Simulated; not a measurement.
**Geometry relaxation of In₂₆As₂₇ (part 1 of 4)**

The run: geometry relaxation of In₂₆As₂₇ (defect cell, 53 atoms in the cell). Method and program: DFT PBE, scalar-relativistic, plane waves, PAW, spin-polarised.

The structure derives from an entry of the Crystallography Open Database.

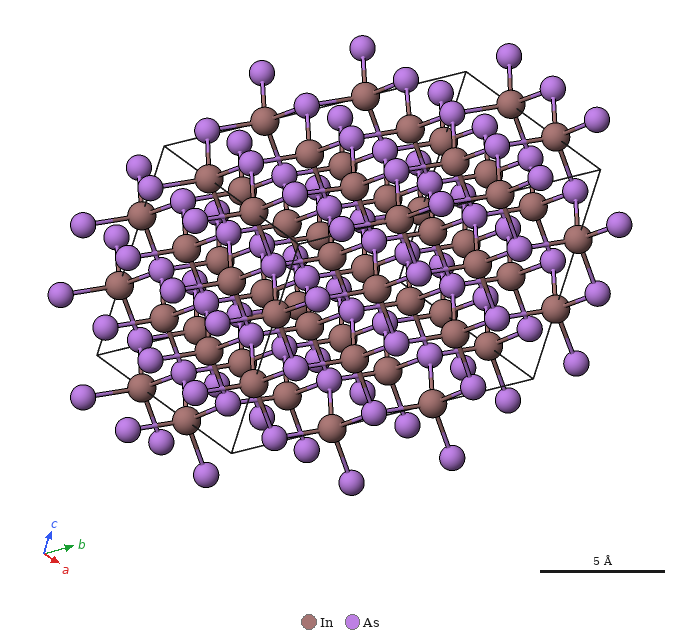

Fig. 1: The structure as given in the input (ball-and-stick view of the cell of the calculation, seen slightly off an axis; bonded neighbours outside the cell are drawn too). An atom can appear more than once, as a periodic image. Near neighbours in the periodic cell (some may lie outside the picture): In has 4 As at 2.54 to 2.69 Å; As has 3 In at 2.54 to 2.69 Å; As has 4 In at 2.61 Å.

**Input**
```yaml
crystal:
  lattice:
    - [0.0, 9.054, 9.054]
    - [9.054, 0.0, 9.054]
    - [9.054, 9.054, 0.0]
  atoms:
    - { symbol: In, position: [0.0, 0.0, 0.333333] }
    - { symbol: In, position: [0.0, 0.0, 0.666667] }
    - { symbol: In, position: [0.0, 0.333333, 0.0] }
    - { symbol: In, position: [0.0, 0.333333, 0.333333] }
    - { symbol: In, position: [0.0, 0.333333, 0.666667] }
    - { symbol: In, position: [0.0, 0.666667, 0.0] }
    - { symbol: In, position: [0.0, 0.666667, 0.333333] }
    - { symbol: In, position: [0.0, 0.666667, 0.666667] }
    - { symbol: In, position: [0.333333, 0.0, 0.0] }
    - { symbol: In, position: [0.333333, 0.0, 0.333333] }
    - { symbol: In, position: [0.333333, 0.0, 0.666667] }
    - { symbol: In, position: [0.333333, 0.333333, 0.0] }
    - { symbol: In, position: [0.333333, 0.333333, 0.333333] }
    - { symbol: In, position: [0.333333, 0.333333, 0.666667] }
    - { symbol: In, position: [0.333333, 0.666667, 0.0] }
    - { symbol: In, position: [0.333333, 0.666667, 0.333333] }
    - { symbol: In, position: [0.333333, 0.666667, 0.666667] }
    - { symbol: In, position: [0.666667, 0.0, 0.0] }
    - { symbol: In, position: [0.666667, 0.0, 0.333333] }
    - { symbol: In, position: [0.666667, 0.0, 0.666667] }
    - { symbol: In, position: [0.666667, 0.333333, 0.0] }
    - { symbol: In, position: [0.666667, 0.333333, 0.333333] }
    - { symbol: In, position: [0.666667, 0.333333, 0.666667] }
    - { symbol: In, position: [0.666667, 0.666667, 0.0] }
    - { symbol: In, position: [0.666667, 0.666667, 0.333333] }
    - { symbol: In, position: [0.666667, 0.666667, 0.666667] }
    - { symbol: As, position: [0.0799684951, 0.0894980085, 0.0788062223], spin: 0.5 }
    - { symbol: As, position: [0.083333, 0.083333, 0.416667] }
    - { symbol: As, position: [0.0856315706, 0.0801776043, 0.7479194569], spin: 0.5 }
    - { symbol: As, position: [0.083333, 0.416667, 0.083333] }
    - { symbol: As, position: [0.083333, 0.416667, 0.416667] }
    - { symbol: As, position: [0.083333, 0.416667, 0.75] }
    - { symbol: As, position: [0.0761913645, 0.7477702776, 0.085887296], spin: 0.5 }
    - { symbol: As, position: [0.083333, 0.75, 0.416667] }
    - { symbol: As, position: [0.083333, 0.75, 0.75] }
    - { symbol: As, position: [0.416667, 0.083333, 0.083333] }
    - { symbol: As, position: [0.416667, 0.083333, 0.416667] }
    - { symbol: As, position: [0.416667, 0.083333, 0.75] }
    - { symbol: As, position: [0.416667, 0.416667, 0.083333] }
    - { symbol: As, position: [0.416667, 0.416667, 0.416667] }
    - { symbol: As, position: [0.416667, 0.416667, 0.75] }
    - { symbol: As, position: [0.416667, 0.75, 0.083333] }
    - { symbol: As, position: [0.416667, 0.75, 0.416667] }
    - { symbol: As, position: [0.416667, 0.75, 0.75] }
    - { symbol: As, position: [0.7448098423, 0.0818935262, 0.0894647028], spin: 0.5 }
    - { symbol: As, position: [0.75, 0.083333, 0.416667] }
    - { symbol: As, position: [0.75, 0.083333, 0.75] }
    - { symbol: As, position: [0.75, 0.416667, 0.083333] }
    - { symbol: As, position: [0.75, 0.416667, 0.416667] }
    - { symbol: As, position: [0.75, 0.416667, 0.75] }
    - { symbol: As, position: [0.75, 0.75, 0.083333] }
    - { symbol: As, position: [0.75, 0.75, 0.416667] }
    - { symbol: As, position: [0.75, 0.75, 0.75] }
magnetization:
  spin_polarized: true
basis:
  ecutwfc: 420
  fft_grid_basis: typed
kpoints:
  mp_grid: { grid: [1, 1, 1] }
hamiltonian:
  xc: pbe
  pseudopotentials: { kind: paw }
scf:
  occupations: { method: gaussian, width: 0.05 }
output:
  forces: true
  stress: false
  eigenvalues: false
  bader: false
  write_density: false
  volumetric_format: npy
  populations: true
relax:
  adjacent_minimum: "off"
  max_steps: 30
  f_tol: 0.05
```

Machine: 8 threads of Arm Neoverse V2, 24 GiB of memory available, shared host.

Launch command:
```bash
dft run input.yaml --threads 8 --pin off --max-ram 16384MiB --backend cpu --events-out ev --progress --plain --runs-dir out
```

**Output**
```
settings of this run that can trade accuracy for cost: output.eigenvalues: false. Do not mix this run's numbers with those of runs without the same settings; the input reference describes each key
Engine: dft, aarch64-unknown-linux-gnu
Pseudopotentials: kind: paw
Pseudopotential: In, paw, valence charge 13, recommended cutoff 420 eV (normal), In.paw
Pseudopotential: As, paw, valence charge 15, recommended cutoff 420 eV (normal), As.paw
Functional definition: PBE
  parameter kappa = 0.804
  parameter beta = 0.06672455060314922
  exchange = pbe_x(kappa = kappa, mu = beta*pi^2/3)
  correlation = pbe_c(beta = beta)
Crystal: 53 atoms, lattice volume = 1484.402 Å³
Basis set: ecut = 420 eV, 29003 PW (Γ), exchange–correlation on 180×180×180 points (8 copies of the dense FFT grid, shifted against one another)
Bands: 447, of which v1, the nominal top of the filled ones, is band 372 counted from 1 (371 counted from 0)
Symmetry: 1 space group operations
Space group: P1 (ITA 1), of the structure as read, at distance tolerance 1.1e-4 Å
Magnetic group: BNS 1.1 (UNI 1), of the structure as read, at distance tolerance 1.1e-4 Å
k-points: 1
Non-local potential: In, projectors of the file, l = 0: 2, l = 1: 2, l = 2: 2, l = 3: 2
Non-local potential: As, projectors of the file, l = 0: 2, l = 1: 2, l = 2: 3, l = 3: 1
PAW form: soft (Blöchl's): semilocal exchange-correlation on the pseudo side does not see the compensation charge
PAW one-centre angular grid: In, 590 points (default); XC on 64 Gauss nodes
PAW one-centre angular grid: As, 590 points (default); XC on 64 Gauss nodes
Initial density: superposition of atomic densities (chi_scale 0.1, normalization cell)
Starting moments: Σ|m| = 2 μB on 4 of 53 sites
Initial wavefunctions: pseudopotential atomic-orbital guess
Functional: x = pbe(κ = 0.804, μ = 0.2195149727645171), c = pbe(β = 0.06672455060314922)
SCF iter   1: F=—  HF=-276664.297840 eV  |F-HF|=—  |Δ(HF+E_count)|=         —  Δρ=2.02e-2 (↑2.02e-2 ↓1.95e-2)  dr2=3.01e1  dr2_m=1.22e0  M=2.232 μB ∫|m|=2.257 μB  β_m=0.30  ethr=3.10e-3  ⟨swp⟩=6.0  Hψ=3478  notcnv=0  defer=33
preconditioner: auto → Resta (q_TF=auto, 2.431 Å⁻¹)  ε∞=3.4  [insulator: Δε(μ)=0.056 eV  Ē_g=13.401 eV  σ=0.050 eV  W_gap=0.57  n_scr=338 (ndim 8)  ℏωp=21.0 eV  f_vac=0.018  D(μ)=44.80/eV (n_scr^D=330)  ε∞_Penn≈3.4]
spin=Collinear: Resta preconditioning applied to the charge; magnetization (m = ρ↑ − ρ↓) channel mixes plain (no charge-response kernel on spin).
SCF iter   2: F=—  HF=-276659.273130 eV  |F-HF|=—  |Δ(HF+E_count)|=    5.02e0  Δρ=1.38e-2 (↑1.38e-2 ↓1.38e-2)  dr2=1.28e1  dr2_m=6.01e-1  M=1.377 μB ∫|m|=1.440 μB  β_m=0.30  ethr=3.10e-3  ⟨swp⟩=2.0  Hψ=1044  notcnv=0  defer=132
preconditioner: auto → Kerker (q_TF=auto, 2.431 Å⁻¹)  [metal: Δε(μ)=0.033 eV  Ē_g=13.594 eV  σ=0.050 eV  W_gap=0.33  n_scr=338 (ndim 8)  ℏωp=21.0 eV  f_vac=0.027  D(μ)=44.90/eV (n_scr^D=330)]
spin=Collinear: Kerker preconditioning applied to the charge; magnetization (m = ρ↑ − ρ↓) channel mixes plain (no charge-response kernel on spin).
SCF iter   3: F=—  HF=-276656.699550 eV  |F-HF|=—  |Δ(HF+E_count)|=    2.57e0  Δρ=6.95e-3 (↑6.95e-3 ↓6.94e-3)  dr2=1.54e0  dr2_m=2.98e-1  M=0.999 μB ∫|m|=1.269 μB  β_m=0.30  ethr=1.72e-3  ⟨swp⟩=2.0  Hψ=992  notcnv=0  defer=132
SCF iter   4: F=—  HF=-276656.697733 eV  |F-HF|=—  |Δ(HF+E_count)|=   1.82e-3  Δρ=4.45e-3 (↑4.45e-3 ↓4.41e-3)  dr2=6.65e-1  dr2_m=1.48e-1  M=0.998 μB ∫|m|=1.280 μB  β_m=0.30  ethr=2.07e-4  ⟨swp⟩=2.0  Hψ=1044  notcnv=0  defer=132
SCF iter   5: F=—  HF=-276656.756427 eV  |F-HF|=—  |Δ(HF+E_count)|=   5.87e-2  Δρ=2.67e-3 (↑2.67e-3 ↓2.65e-3)  dr2=1.20e-1  dr2_m=7.31e-2  M=0.998 μB ∫|m|=1.290 μB  β_m=0.30  ethr=8.95e-5  ⟨swp⟩=2.0  Hψ=1254  notcnv=0  defer=132
SCF iter   6: F=—  HF=-276656.777784 eV  |F-HF|=—  |Δ(HF+E_count)|=   2.14e-2  Δρ=1.80e-3 (↑1.80e-3 ↓1.79e-3)  dr2=4.23e-2  dr2_m=3.62e-2  M=0.998 μB ∫|m|=1.306 μB  β_m=0.30  ethr=1.62e-5  ⟨swp⟩=2.0  Hψ=1505  notcnv=0  defer=132
SCF iter   7: F=—  HF=-276656.810388 eV  |F-HF|=—  |Δ(HF+E_count)|=   3.26e-2  Δρ=1.25e-3 (↑1.22e-3 ↓1.25e-3)  dr2=9.79e-3  dr2_m=1.79e-2  M=0.999 μB ∫|m|=1.318 μB  β_m=0.30  ethr=5.69e-6  ⟨swp⟩=2.0  Hψ=1407  notcnv=0  defer=132
Mixer restart at iter 7: flushing history
spin-set hold released at iteration 7 (site moments contracting): the magnetisation degrees of freedom join the quasi-Newton model from the next iteration; the mixer history was flushed
SCF iter   8: F=—  HF=-276656.808560 eV  |F-HF|=—  |Δ(HF+E_count)|=   1.83e-3  Δρ=8.93e-4 (↑8.60e-4 ↓8.93e-4)  dr2=7.82e-3  dr2_m=8.91e-3  M=0.999 μB ∫|m|=1.332 μB  β_m=0.58  ethr=1.32e-6  ⟨swp⟩=2.0  Hψ=1570  notcnv=0  defer=132
preconditioner: auto → Resta (q_TF=auto, 2.431 Å⁻¹)  ε∞=3.3  [insulator: Δε(μ)=0.120 eV  Ē_g=13.793 eV  σ=0.050 eV  W_gap=0.54  n_scr=338 (ndim 8)  ℏωp=21.0 eV  f_vac=0.114  D(μ)=29.80/eV (n_scr^D=168)  ε∞_Penn≈3.3]
spin=Collinear: Resta preconditioning applied to the charge; magnetization (m = ρ↑ − ρ↓) channel mixes plain (no charge-response kernel on spin).
SCF iter   9: F=—  HF=-276656.813230 eV  |F-HF|=—  |Δ(HF+E_count)|=   4.67e-3  Δρ=2.04e-4 (↑2.04e-4 ↓2.03e-4)  dr2=7.13e-3  dr2_m=1.79e-4  M=1.000 μB ∫|m|=1.365 μB  β_m=0.56  ethr=1.05e-6  ⟨swp⟩=2.0  Hψ=1427  notcnv=0  defer=132
SCF iter  10: F=—  HF=-276656.813809 eV  |F-HF|=—  |Δ(HF+E_count)|=   5.79e-4  Δρ=1.42e-4 (↑1.06e-4 ↓1.42e-4)  dr2=4.94e-3  dr2_m=5.04e-5  M=1.000 μB ∫|m|=1.385 μB  β_m=0.49  ethr=9.59e-7  ⟨swp⟩=2.0  Hψ=1000  notcnv=0  defer=132
SCF iter  11: F=—  HF=-276656.813900 eV  |F-HF|=—  |Δ(HF+E_count)|=   9.10e-5  Δρ=7.49e-5 (↑5.65e-5 ↓7.49e-5)  dr2=7.88e-4  dr2_m=2.36e-5  M=1.000 μB ∫|m|=1.392 μB  β_m=0.74  ethr=6.65e-7  ⟨swp⟩=2.0  Hψ=852  notcnv=0  defer=132
SCF iter  12: F=—  HF=-276656.814381 eV  |F-HF|=—  |Δ(HF+E_count)|=   4.82e-4  Δρ=6.12e-5 (↑6.12e-5 ↓3.06e-5)  dr2=5.57e-4  dr2_m=8.01e-6  M=1.001 μB ∫|m|=1.409 μB  β_m=0.55  ethr=1.06e-7  ⟨swp⟩=2.0  Hψ=1212  notcnv=0  defer=132
SCF iter  13: F=—  HF=-276656.814387 eV  |F-HF|=—  |Δ(HF+E_count)|=   5.69e-6  Δρ=1.74e-5 (↑1.51e-5 ↓1.74e-5)  dr2=5.16e-6  dr2_m=3.01e-6  M=1.001 μB ∫|m|=1.415 μB  β_m=0.63  ethr=8.41e-9  ⟨swp⟩=2.0  Hψ=2750  notcnv=0
SCF iter  14: F=—  HF=-276656.814398 eV  |F-HF|=—  |Δ(HF+E_count)|=   1.16e-5  Δρ=1.26e-5 (↑1.26e-5 ↓9.98e-6)  dr2=1.94e-6  dr2_m=1.52e-6  M=1.001 μB ∫|m|=1.419 μB  β_m=0.76  ethr=6.94e-10  ⟨swp⟩=3.0  Hψ=2325  notcnv=0
SCF iter  15: F=—  HF=-276656.814405 eV  |F-HF|=—  |Δ(HF+E_count)|=   6.48e-6  Δρ=7.45e-6 (↑6.66e-6 ↓7.45e-6)  dr2=3.96e-6  dr2_m=4.97e-7  M=1.001 μB ∫|m|=1.422 μB  β_m=0.76  ethr=2.60e-10  ⟨swp⟩=3.0  Hψ=1830  notcnv=0
SCF iter  16: F=-276656.814402 eV  HF=-276656.814407 eV  |F-HF|=5.10e-6  |Δ(HF+E_count)|=   1.89e-6  Δρ=7.22e-6 (↑7.22e-6 ↓5.39e-6)  dr2=6.06e-6  dr2_m=2.95e-7  M=1.001 μB ∫|m|=1.423 μB  ethr=2.60e-10  ⟨swp⟩=3.0  Hψ=1890  notcnv=0
SCF 1 converged in 16 iterations: F = -276656.814402 eV  dr2 = 6.06e-6
  greatest PAW one-centre occupation: 0.999 electrons in one spin orbital (limit 2), on the As atom at site 26 (counted from 0), in its partial waves of l = 2
relax step   1: F+E_penalty+E_count = -276656.81440168 eV  Δ(F+E_penalty+E_count) = +0.000e0 eV  max|allowed force component| = 8.377e-1 eV/Å  Δτ_max = 0.0000 Å  (16 SCF iters, dr2 threshold 6.25e-5 eV, accepted)
Initial density: handed on by an earlier stage of this run
Starting moments: Σ|m| = 2 μB on 4 of 53 sites; this step starts from the density that it was given
Initial wavefunctions: those handed on with the density
iter 1 solved again at ethr=3.29e-5 eV; its pass at ethr=3.10e-3 eV (dr2=2.44e-1 eV) is discarded
SCF iter   1: F=—  HF=-276657.003448 eV  |F-HF|=—  |Δ(HF+E_count)|=         —  Δρ=4.85e-3 (↑4.48e-3 ↓4.85e-3)  dr2=2.47e-1  dr2_m=2.59e-1  M=1.004 μB ∫|m|=1.217 μB  β_m=0.30  ethr=3.29e-5  ⟨swp⟩=2.0  Hψ=2876  notcnv=0  defer=130
preconditioner: auto → Resta (q_TF=auto, 2.431 Å⁻¹)  ε∞=3.3  [insulator: Δε(μ)=0.088 eV  Ē_g=13.766 eV  σ=0.050 eV  W_gap=0.57  n_scr=338 (ndim 8)  ℏωp=21.0 eV  f_vac=0.111  D(μ)=32.95/eV (n_scr^D=180)  ε∞_Penn≈3.3]
spin=Collinear: Resta preconditioning applied to the charge; magnetization (m = ρ↑ − ρ↓) channel mixes plain (no charge-response kernel on spin).
SCF iter   2: F=—  HF=-276657.072181 eV  |F-HF|=—  |Δ(HF+E_count)|=   6.87e-2  Δρ=3.38e-3 (↑3.20e-3 ↓3.38e-3)  dr2=6.45e-2  dr2_m=1.31e-1  M=0.997 μB ∫|m|=1.220 μB  β_m=0.52  ethr=3.29e-5  ⟨swp⟩=2.0  Hψ=940  notcnv=0  defer=130
SCF iter   3: F=—  HF=-276657.153674 eV  |F-HF|=—  |Δ(HF+E_count)|=   8.15e-2  Δρ=1.59e-3 (↑1.45e-3 ↓1.59e-3)  dr2=1.10e-1  dr2_m=2.46e-2  M=0.987 μB ∫|m|=1.132 μB  β_m=0.59  ethr=8.68e-6  ⟨swp⟩=2.0  Hψ=1455  notcnv=0  defer=130
SCF iter   4: F=—  HF=-276657.167015 eV  |F-HF|=—  |Δ(HF+E_count)|=   1.33e-2  Δρ=2.09e-4 (↑2.09e-4 ↓1.88e-4)  dr2=1.65e-3  dr2_m=3.59e-4  M=0.972 μB ∫|m|=1.108 μB  β_m=0.65  ethr=8.68e-6  ⟨swp⟩=2.0  Hψ=1207  notcnv=0  defer=130
SCF iter   5: F=—  HF=-276657.168558 eV  |F-HF|=—  |Δ(HF+E_count)|=   1.54e-3  Δρ=1.21e-4 (↑1.21e-4 ↓1.18e-4)  dr2=1.43e-3  dr2_m=1.20e-4  M=0.961 μB ∫|m|=1.079 μB  β_m=0.64  ethr=2.22e-7  ⟨swp⟩=2.5  Hψ=1709  notcnv=0  defer=132
SCF iter   6: F=—  HF=-276657.168719 eV  |F-HF|=—  |Δ(HF+E_count)|=   1.61e-4  Δρ=9.57e-5 (↑5.67e-5 ↓9.57e-5)  dr2=3.21e-4  dr2_m=6.53e-5  M=0.954 μB ∫|m|=1.066 μB  β_m=0.70  ethr=1.93e-7  ⟨swp⟩=2.0  Hψ=1436  notcnv=0  defer=132
SCF iter   7: F=—  HF=-276657.168891 eV  |F-HF|=—  |Δ(HF+E_count)|=   1.72e-4  Δρ=5.30e-5 (↑4.10e-5 ↓5.30e-5)  dr2=5.97e-5  dr2_m=2.71e-5  M=0.944 μB ∫|m|=1.048 μB  β_m=0.77  ethr=4.32e-8  ⟨swp⟩=2.0  Hψ=1462  notcnv=0  defer=132
iter 8 did not close the SCF: its close was put off for a magnetic moment that had not settled (scf_convergence_deferred on its scf_iter line)
SCF iter   8: F=-276657.168982 eV  HF=-276657.168988 eV  |F-HF|=6.11e-6  |Δ(HF+E_count)|=   9.71e-5  Δρ=2.78e-5 (↑2.45e-5 ↓2.78e-5)  dr2=2.23e-5  dr2_m=8.38e-6  M=0.933 μB ∫|m|=1.030 μB  β_m=0.84  ethr=5.90e-9  ⟨swp⟩=4.0  Hψ=2470  notcnv=0
iter 9 did not close the SCF: its close was put off for a magnetic moment that had not settled (scf_convergence_deferred on its scf_iter line)
SCF iter   9: F=-276657.168994 eV  HF=-276657.169020 eV  |F-HF|=2.62e-5  |Δ(HF+E_count)|=   3.22e-5  Δρ=1.75e-5 (↑1.66e-5 ↓1.75e-5)  dr2=3.25e-5  dr2_m=2.63e-6  M=0.925 μB ∫|m|=1.017 μB  β_m=0.75  ethr=3.01e-9  ⟨swp⟩=1.5  Hψ=2403  notcnv=0
iter 10 did not close the SCF: its close was put off for a magnetic moment that had not settled (scf_convergence_deferred on its scf_iter line)
SCF iter  10: F=-276657.169023 eV  HF=-276657.169027 eV  |F-HF|=3.87e-6  |Δ(HF+E_count)|=   6.84e-6  Δρ=8.94e-6 (↑8.01e-6 ↓8.94e-6)  dr2=5.42e-6  dr2_m=7.45e-7  M=0.920 μB ∫|m|=1.010 μB  β_m=0.68  ethr=3.01e-9  ⟨swp⟩=2.0  Hψ=2392  notcnv=0
SCF iter  11: F=-276657.169028 eV  HF=-276657.169029 eV  |F-HF|=5.83e-7  |Δ(HF+E_count)|=   1.97e-6  Δρ=5.72e-6 (↑3.93e-6 ↓5.72e-6)  dr2=1.49e-6  dr2_m=2.65e-7  M=0.917 μB ∫|m|=1.006 μB  ethr=7.29e-10  ⟨swp⟩=1.0  Hψ=2539  notcnv=0
SCF 2 converged in 11 iterations: F = -276657.169028 eV  dr2 = 1.49e-6
relax step   2: F+E_penalty+E_count = -276657.16902828 eV  Δ(F+E_penalty+E_count) = -3.546e-1 eV  max|allowed force component| = 4.211e-1 eV/Å  Δτ_max = 0.1948 Å  (11 SCF iters, dr2 threshold 4.39e-5 eV, accepted)
```

The run behind this (53 atoms in its input) took 88 s of wall time on 8 threads of Arm Neoverse V2. The machine was shared, and the program was a development build.
